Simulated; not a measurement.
**HfS2 (model structure): what the settings do to the optical spectrum**

Settings are changed, step by step, from a base run on HfS2 (model structure). The structure is a model built here, which may or may not match a known phase.

Main program and level: unnamed code; DFT, PBE, plane-wave PAW, default files, scalar-relativistic, independent-particle optical response without local fields.

### 1. Set-up

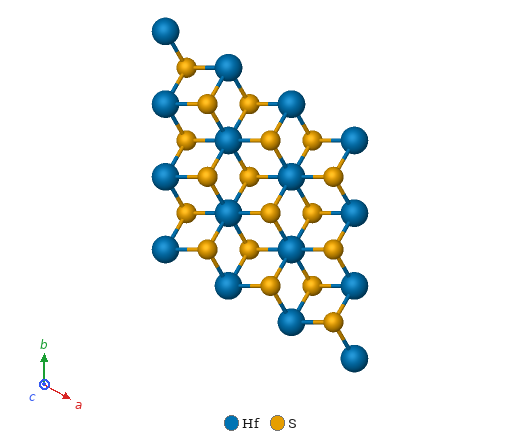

The cell as given, from above (hafnium blue, sulfur orange). 3×3×1 cells are drawn. Some periodic images of atoms are drawn too.

The cell holds 3 atoms: 1 Hf and 2 S. Its edges and angles: a = 3.551 Å, b = 3.551 Å, c = 29.611 Å, α = 90.0°, β = 90.0°, γ = 120.0°. All Ti replaced by Hf in a single layer of TiS2. Vacuum lies along c. The height across the vacuum is the one that the program set for its solve, not the one typed.

### 2. Relaxation

The structure was built or cut out here, so it is relaxed before any spectrum is computed.

This step: DFT, PBE, plane-wave PAW, default files, scalar-relativistic, relaxation.

File input.yaml:

```yaml
crystal:
  lattice:
    - [3.55073497, 0.0, 0.0]
    - [-1.77536749, 3.07502668, 0.0]
    - [0.0, 0.0, 18.80316428]
  atoms:
    - { symbol: Hf, position: [0.0, 0.0, 0.50009571] }
    - { symbol: S, position: [0.66666667, 0.33333333, 0.57725939] }
    - { symbol: S, position: [0.33333333, 0.66666667, 0.42274061] }
  periodic: [true, true, false]
kpoints:
  mp_grid: { grid: [9, 9, 1] }
scf:
  occupations: { method: fermi_dirac, width: 0.05 }
hamiltonian:
  xc: pbe
  pseudopotentials: { kind: paw }
output:
  forces: true
  stress: true
relax:
  f_tol: 0.02
  max_steps: 50
  cell: {}
```

The run is started by

```console
$ dft run input.yaml --threads 4 --pin off --max-ram 8192MiB --backend cpu --events-out ev --progress --plain --runs-dir out
```

Numbers of over 12 decimals in the logs are rounded to 6 here.

Log:

```text
[...]
F+E_penalty+E_count = -17530.20500235 eV   max|allowed force component| = 1.359e-3 eV/Å   (the final SCF, on the basis selected at the relaxed cell)
  cell:  # Å, volume = 342.1374 Å³
    - [3.652660, 2.969616639268079e-9, 0]
    - [-1.826330, 3.163296, 0]
    - [0, 0, 29.610884]
  atoms:
    - { symbol: Hf, position: [0, 0, 0.317524] }
    - { symbol: S, position: [0.666667, 0.333333, 0.366358] }
    - { symbol: S, position: [0.333333, 0.666667, 0.268692] }
[key lines of the parts left out:]
SCF converged after 8 iterations
Free energy (F): -17530.205002 eV
Fermi energy:    -5.771116 eV
P = ½ c Tr σ = -0.0227 N/m
```

Run time: 10 s. Hardware: 4 threads of Arm Neoverse V2, shared host; peak memory 0.58 GiB; 36 s of CPU time.

With the open boundary the program solves in a cell lengthened to 29.6 Å along the normal; volumes below are of that cell.

Relaxation path:

```csv
step,energy less that of the first step (eV),largest force component (eV/Å),volume (Å³)
1,0.0000,0.5179,323.31
2,-0.0691,0.2354,340.80
3,-0.0713,0.1204,344.97
4,-0.0739,0.0010,342.14
5*,-0.0745,0.0014,342.14
```

Relaxation steps marked * repeat the geometry before them on a plane-wave basis chosen anew for their cell, so energy and pressure can jump there.

The run keeps the 6 symmetry operations that it works with, so distortions that break them were not tested.

```
cell as run  before  after  change
      a (Å)   3.551  3.653  +2.9 %
      b (Å)   3.551  3.653  +2.9 %
```

The relaxed structure:

```
Hf S
1.0
     3.65266    0.00000    0.00000
    -1.82633    3.16330    0.00000
     0.00000    0.00000   29.61088
Hf S
1 2
Direct
  0.00000 0.00000 0.31752
  0.66667 0.33333 0.36636
  0.33333 0.66667 0.26869
```

The relaxation ends with a largest force component of 0.0014 eV/Å.

### 3. Spectrum

The spectrum is a sum over vertical transitions between filled and empty bands at the fixed density, so many empty bands are needed.

This step: DFT, PBE, plane-wave PAW, default files, scalar-relativistic, independent-particle optical response without local fields.

File input.yaml:

```yaml
crystal:
  lattice:
    - [3.6526601399, 3.0e-09, 0.0]
    - [-1.8263300725, 3.1632964711, 0.0]
    - [0.0, 0.0, 17.89]
  atoms:
    - { symbol: Hf, position: [0.0, 0.0, 0.4999979872] }
    - { symbol: S, position: [0.6666666667, 0.3333333333, 0.5808273131] }
    - { symbol: S, position: [0.3333333333, 0.6666666667, 0.4191726869] }
kpoints:
  mp_grid: { grid: [8, 8, 1] }
scf:
  occupations: { method: fixed }
hamiltonian:
  xc: pbe
  pseudopotentials: { kind: paw }
output:
  optics:
    e_range: [0, 15]
    de: 0.05
    sigma: 0.1
    nscf_kmesh: { grid: [15, 15, 1] }
    bands: { spectra_wanted_up_to: 15 }
```

Log:

```text
[...]
Crystal: 3 atoms, lattice volume = 206.709 Å³
Basis set: ecut = 420 eV, 3935 PW (Γ)
Bands: 23, of which v1, the nominal top of the filled ones, is band 19 counted from 1 (18 counted from 0)
[...]
k-points: 10 of 64
[...]
SCF 1 converged in 10 iterations: F = -17530.204073 eV  dr2 = 3.98e-13
[...]
SCF converged after 10 iterations
Free energy (F): -17530.204073 eV
[...]
Fermi energy:    -1.439731 eV
[...]
(head of the table of spectra)
# eps_inf(xx yy zz) = 4.151982 4.151982 2.828415
# eps_inf_bands = all
# eps_inf_summed_bands(xx yy zz) = 4.137741 4.137741 2.813647
# eps_inf_completed(xx yy zz) = 4.151982 4.151982 2.828415
# k_sum = mesh_cells
# eps2_relative_error = 0.0007
# eps_inf_relative_error = 0.0038
# f_sum_n_eff(xx yy zz) = 21.188895 21.188895 21.119382 of n_electrons = 38.000000
# f_sum_n_eff_momentum_only(xx yy zz) = 22.968979 22.968979 22.970389
# n_bands = 60
# n_bands_set_by = photon_energy
# valid_up_to_ev = 20.509895
# evaluated_top_ev = 84.350000
# all_electron_strengths = true
# band_completion = completed
# lanczos_steps = 7
# wanted_up_to_ev = 15.000000
# change_inside_cells = 0.0002 (estimated)
```

Wall time 17 s (4 threads); peak memory 1.1 GiB.

This step gave:

```
static polarisability along x                         : 4.487 Å
onset (0.5 % absorbance, or the direct gap if higher) : 2.072 eV
strongest absorbance peak                             : 2.567 eV
peak absorbance                                       : 20.71 %
least direct gap on the mesh                          : 2.072 eV
bands summed                                          : 60
spectra valid up to                                   : 20.51 eV
program's estimate of the k-sum error in Im epsilon   : 0.07 %
electrons in the f-sum                                : 21.19
```

The absorbance of the free sheet, E ∥ x or y has structure finer than the step of the table below, so its rows give means over 0.5 eV, whole bins alone (the curve runs from 0 to 15 eV). Peaks (eV: height): 2.55: 20.6, 4.60: 7.09, 5.35: 18.5, 6.35: 18.4, 8.80: 12.0, 9.80: 11.6, 13.35: 9.43.

The absorbance of the free sheet, E ∥ x or y by photon energy; means over each step:

```csv
photon energy (eV),"absorbance of the free sheet, E ∥ x or y (%)"
1.5,0
2.0,1.65
2.5,15.4
3.0,8.50
3.5,3.86
4.0,3.13
4.5,5.29
5.0,6.44
5.5,15.6
6.0,14.8
6.5,15.1
7.0,14.3
7.5,10.4
8.0,9.79
8.5,9.33
9.0,10.4
9.5,9.46
10.0,10.8
10.5,7.27
11.0,6.42
11.5,5.85
12.0,7.27
12.5,7.04
13.0,7.27
13.5,7.88
14.0,7.12
14.5,5.27
```

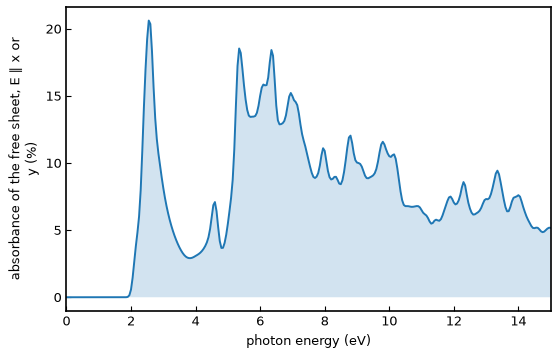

Absorbance of the free sheet, E ∥ x or y, plotted against photon energy.

### 4. Spin-orbit coupling

Does spin-orbit coupling matter here? It needs spinor wave functions, so it costs several times more.

This step: DFT, PBE, plane-wave PAW, default files, with spin-orbit coupling, independent-particle optical response without local fields.

input.yaml: that of step 3 with these lines changed.

```diff
@@ -15,3 +15,6 @@
   xc: pbe
-  pseudopotentials: { kind: paw }
+  pseudopotentials: { kind: paw_fr }
+magnetization:
+  noncollinear: true
+  spin_orbit: true
 output:
```

Log:

```text
[...]
Crystal: 3 atoms, lattice volume = 206.709 Å³
Basis set: ecut = 420 eV, 3935 PW (Γ)
Bands: 46, of which v1, the nominal top of the filled ones, is band 38 counted from 1 (37 counted from 0)
[...]
k-points: 10 of 64
[...]
SCF 1 converged in 11 iterations: F = -17548.840511 eV  dr2 = 2.98e-12
[...]
SCF converged after 11 iterations
Magnetization: |M| = 0.0000 μB,  M = (+0.0000, +0.0000, +0.0000) μB
[...]
Free energy (F): -17548.840511 eV
[...]
Fermi energy:    -1.372148 eV
[...]
(head of the table of spectra)
# eps_inf(xx yy zz) = 4.151585 4.151585 2.826915
# eps_inf_bands = all
# eps_inf_summed_bands(xx yy zz) = 4.137173 4.137173 2.811965
# eps_inf_completed(xx yy zz) = 4.151585 4.151585 2.826915
# k_sum = mesh_cells
# eps2_relative_error = 0.0017
# eps_inf_relative_error = 0.0038
# f_sum_n_eff(xx yy zz) = 21.176997 21.176997 21.105128 of n_electrons = 38.000000
# f_sum_n_eff_momentum_only(xx yy zz) = 22.956753 22.956753 22.956997
# n_bands = 119
# n_bands_set_by = photon_energy
# valid_up_to_ev = 20.468573
# evaluated_top_ev = 84.250000
# all_electron_strengths = true
# band_completion = completed
# lanczos_steps = 7
# wanted_up_to_ev = 15.000000
# change_inside_cells = 0.0002 (estimated)
```

Run time: 2.6 min. Hardware: 4 threads; peak memory 2.1 GiB.

Numbers from this step:

- onset (0.5 % absorbance, or the direct gap if higher): 1.981 eV
- strongest absorbance peak: 2.611 eV
- peak absorbance: 19.63 %
- least direct gap on the mesh: 1.981 eV
- bands summed: 119
- spectra valid up to: 20.47 eV
- program's estimate of the k-sum error in Im epsilon: 0.17 %
- electrons in the f-sum: 21.18

The absorbance of the free sheet has structure finer than the step of the table below, so its rows give means over 1 eV, whole bins alone (the curve runs from 0 to 15 eV). Peaks (eV: height): base run 2.5: 20.6, 4.6: 7.09, 5.3: 18.5, 6.3: 18.4, 8.8: 12.0, 9.8: 11.6, 13.3: 9.43; spin-orbit coupling 2.6: 19.6, 5.4: 18.0, 6.4: 17.7, 7.0: 16.0, 8.0: 11.5, 8.8: 11.8, 10.0: 11.5.

The runs together. The absorbance of the free sheet by photon energy; means over each step:

```
photon energy (eV)  base run (%)  spin-orbit coupling (%)
                 1             0                        0
                 2          3.96                     4.16
                 3          9.92                     9.82
                 4          3.49                     3.60
                 5          9.06                     8.58
                 6          15.2                     15.1
                 7          13.3                     13.5
                 8          9.40                     9.67
                 9          9.92                     9.95
                10          9.83                     9.89
                11          6.31                     6.23
                12          7.10                     7.03
                13          7.43                     7.58
                14          6.63                     6.48
```

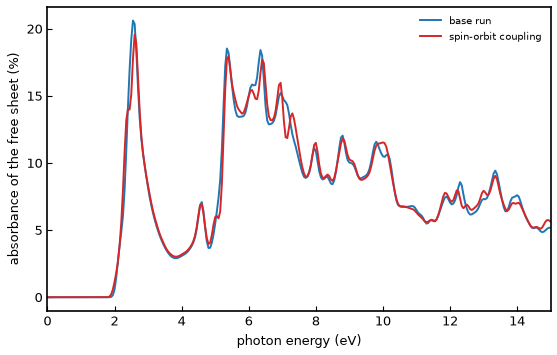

Absorbance of the free sheet against photon energy.

The static polarisability stays at 4.49 Å, the least direct gap goes from 2.07 to 1.98 eV, the onset goes from 2.07 to 1.98 eV and the strongest peak goes from 2.57 to 2.61 eV, at 9.3 times the base run's time.

### 5. Coarser mesh, 6×6×1

The spectrum is a sum over the zone, so the mesh is the first thing to converge.

This step: DFT, PBE, plane-wave PAW, default files, scalar-relativistic, independent-particle optical response without local fields.

input.yaml, the sections that differ from step 4:

```yaml
hamiltonian:
  xc: pbe
  pseudopotentials: { kind: paw }
output:
  optics:
    e_range: [0, 15]
    de: 0.05
    sigma: 0.1
    nscf_kmesh: { grid: [6, 6, 1] }
    bands: { spectra_wanted_up_to: 15 }
# crystal, kpoints, scf: as in step 4
# magnetization: removed
```

Log:

```text
[...]
Crystal: 3 atoms, lattice volume = 206.709 Å³
Basis set: ecut = 420 eV, 3935 PW (Γ)
Bands: 23, of which v1, the nominal top of the filled ones, is band 19 counted from 1 (18 counted from 0)
[...]
k-points: 10 of 64
[...]
SCF 1 converged in 10 iterations: F = -17530.204073 eV  dr2 = 3.98e-13
[...]
SCF converged after 10 iterations
Free energy (F): -17530.204073 eV
[...]
Fermi energy:    -1.439731 eV
[...]
(head of the table of spectra)
# eps_inf(xx yy zz) = 4.152211 4.152211 2.828602
# eps_inf_bands = all
# eps_inf_summed_bands(xx yy zz) = 4.137986 4.137986 2.813891
# eps_inf_completed(xx yy zz) = 4.152211 4.152211 2.828602
# k_sum = mesh_cells
# eps2_relative_error = 0.0031
# eps_inf_relative_error = 0.0038
# f_sum_n_eff(xx yy zz) = 21.197380 21.197380 21.122601 of n_electrons = 38.000000
# f_sum_n_eff_momentum_only(xx yy zz) = 22.971706 22.971706 22.976188
# n_bands = 60
# n_bands_set_by = photon_energy
# valid_up_to_ev = 20.503862
# evaluated_top_ev = 84.900000
# all_electron_strengths = true
# band_completion = completed
# lanczos_steps = 8
# wanted_up_to_ev = 15.000000
# change_inside_cells = 0.0006 (estimated)
```

The job ended after 6.4 s (4 threads; peak memory 0.78 GiB; 23 s of CPU time).

Numbers from this step:

| Quantity | Value |
| --- | --- |
| static polarisability along x | 4.488 Å |
| onset (0.5 % absorbance, or the direct gap if higher) | 2.072 eV |
| strongest absorbance peak | 2.568 eV |
| peak absorbance | 20.70 % |
| least direct gap on the mesh | 2.072 eV |
| bands summed | 60 |
| spectra valid up to | 20.50 eV |
| program's estimate of the k-sum error in Im epsilon | 0.31 % |
| electrons in the f-sum | 21.20 |

The absorbance of the free sheet has structure finer than the step of the table below, so its rows give means over 1 eV, whole bins alone (the curve runs from 0 to 15 eV). Peaks (eV: height): base run 2.5: 20.6, 4.6: 7.09, 5.3: 18.5, 6.3: 18.4, 8.8: 12.0, 9.8: 11.6, 13.3: 9.43; coarser mesh, 6×6×1 2.5: 20.6, 4.6: 7.08, 5.3: 18.5, 6.3: 18.4, 8.8: 12.0, 9.8: 11.6, 13.3: 9.42.

The runs together. Table of absorbance of the free sheet by photon energy; means over each step:

| photon energy (eV) | base run (%) | coarser mesh, 6×6×1 (%) |
| --- | --- | --- |
| 1 | 0 | 0 |
| 2 | 3.96 | 3.95 |
| 3 | 9.92 | 9.93 |
| 4 | 3.49 | 3.50 |
| 5 | 9.06 | 9.06 |
| 6 | 15.2 | 15.2 |
| 7 | 13.3 | 13.3 |
| 8 | 9.40 | 9.40 |
| 9 | 9.92 | 9.92 |
| 10 | 9.83 | 9.83 |
| 11 | 6.31 | 6.31 |
| 12 | 7.10 | 7.09 |
| 13 | 7.43 | 7.43 |
| 14 | 6.63 | 6.64 |

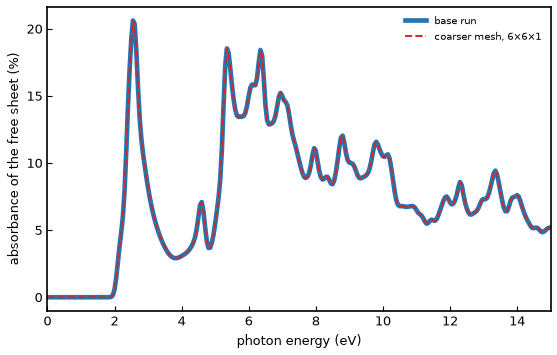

Absorbance of the free sheet against photon energy.

The static polarisability stays at 4.49 Å, the least direct gap stays at 2.07 eV, the onset stays at 2.07 eV and the strongest peak stays at 2.57 eV, in 39 % of the base run's time.

[end of part 1 of 2]

[Logs are printed without paths, hosts, clocks, repeated set-up lines and the standing remarks that a program may print on its own settings, such as how far it seeks lower states.]

[Hosts, paths, dates, database ids (printed as entryN), source tags and the programs' standing remarks are cut or masked in the printed files.]
